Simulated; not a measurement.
# Which axis? Three views of Ag

Ag in the hexagonal space group P6₃/mmc, a = 2.866 Å and c = 4.698 Å. Cell and atoms were relaxed with PBEsol.

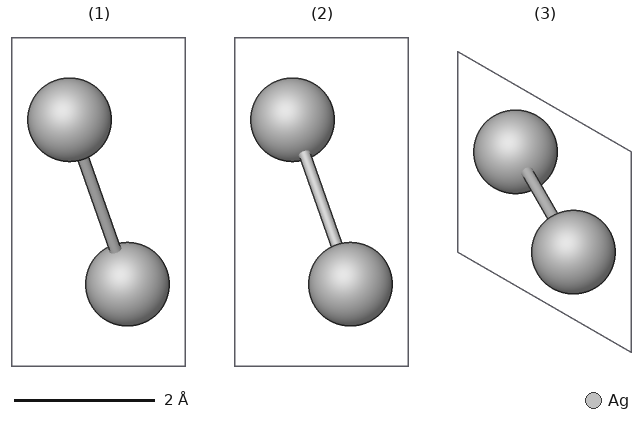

**Which panel looks down c?** Panel (3). Down c the outline of a hexagonal cell is a rhombus with angles of 60° and 120°, 2.87 Å on a side. The other two show rectangles of 2.48 by 4.70 Å, since a and b make an angle of 120° and so one of them is seen foreshortened.

This is not the usual form of Ag, which has the space group Fm3̄m.

Cost of the run (cell relaxation, PBEsol, Ag, 2 atoms, k-mesh 18×18×12, cutoff 420 eV): 8.8 s of wall time on 4 threads of Intel Xeon 6975P-C (Granite Rapids), shared host.
